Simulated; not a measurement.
MnAs

```
CELL_PARAMETERS angstrom
3.71000 0.00000 0.00000
-1.85500 3.21295 0.00000
0.00000 0.00000 5.69100
ATOMIC_POSITIONS crystal
As 0.66667 0.33333 0.75000
As 0.33333 0.66667 0.25000
Mn 0.00000 0.00000 0.50000
Mn 0.00000 0.00000 0.00000
```

Space group P6₃/mmc; computed pressure about −3 GPa in this cell; spin-polarised.

Method: Kohn-Sham DFT of a periodic cell, PBE, built-in PAW.

The density is the valence pseudo-density of a PAW calculation; it isn't the true density close to the nuclei.

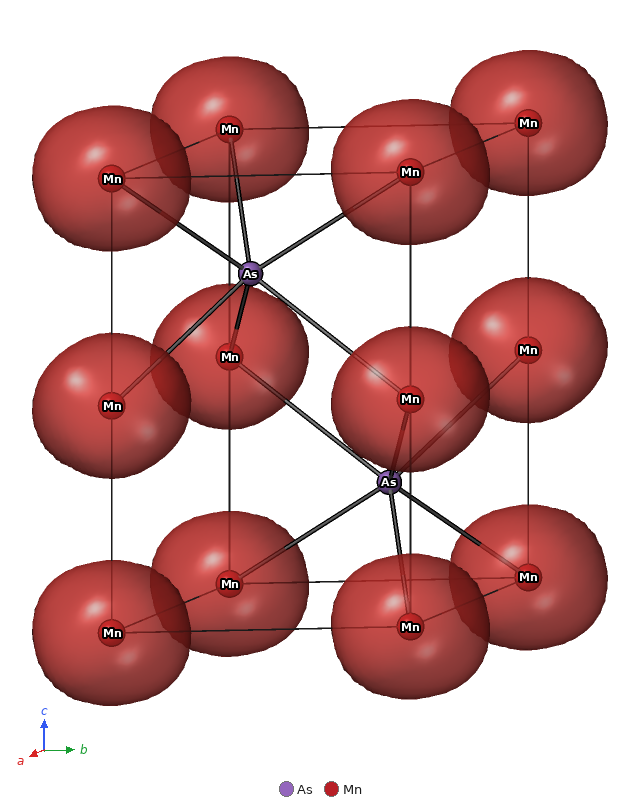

Figure 1. Isosurface of the spin density (up minus down) at +0.15 e/Å³ (red), seen slightly off an axis. Sticks mark near contacts.

> Where is the spin, and how is it ordered?

The spin density sits on Mn: +3.2 μB (×2) in one cell of 4 atoms, with smaller moments on other sites: As (up to −0.12 μB): parallel moments (a ferromagnetic arrangement) in this solution. The cell of the calculation (4 atoms) carries 6.3 μB of net spin moment.

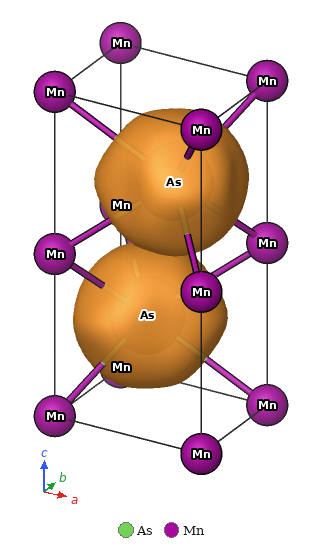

Figure 2. Isosurface of the electron localisation function at 0.55 (orange), seen slightly off an axis. Only the valence region is drawn (cores and ρ < 0.01 e/Å³ removed). Sticks mark near contacts.

> What do the ELF domains correspond to?

The ELF exceeds this value in two regions wrapped around As (the valence shell of each), counted in one cell of 4 atoms. Regions shared between cells count once. Along the contacts the grid gives the following. Mn–As (2.57 Å): the ELF is about 0.50 at the midpoint.

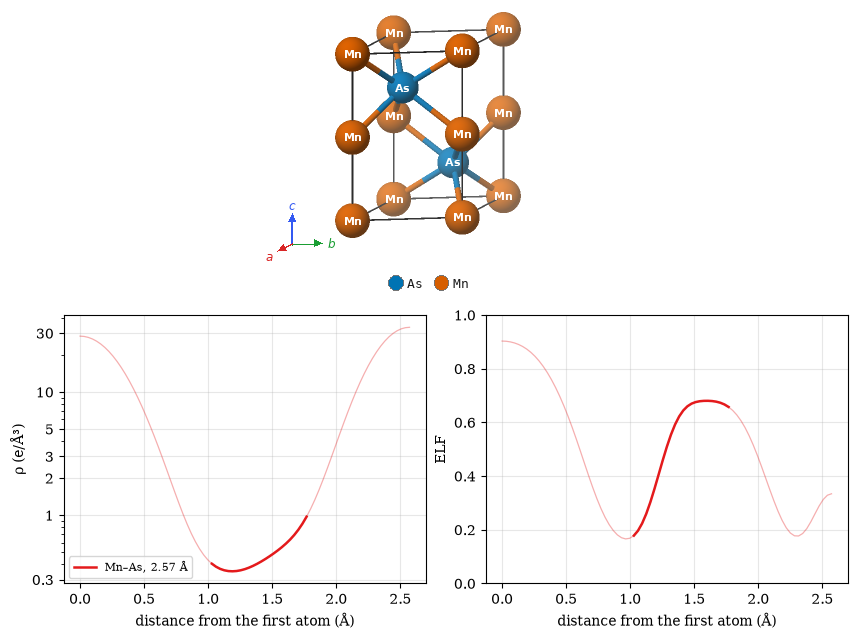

Figure 3. Valence charge density (pseudo) and electron localisation function along straight lines between neighbouring atoms. Thin, pale parts lie inside the atomic spheres. The structure is drawn too.

> What can be read from the curves?

Mn–As (2.57 Å): the density is about 0.37 e/Å³ at the midpoint; the ELF is about 0.50 at the midpoint.

The PBE single point behind this (4 atoms in its input) took 5.6 s of wall time on 2 threads of AMD EPYC 7R13 (Zen 3), with a peak memory of 0.5 GiB. Command: `dft run input.yaml --threads 2 --pin off --max-ram 5632MiB --backend cpu --events-out ev --progress --plain --runs-dir out`. The host was shared, so the time is rough. The program was a development build.
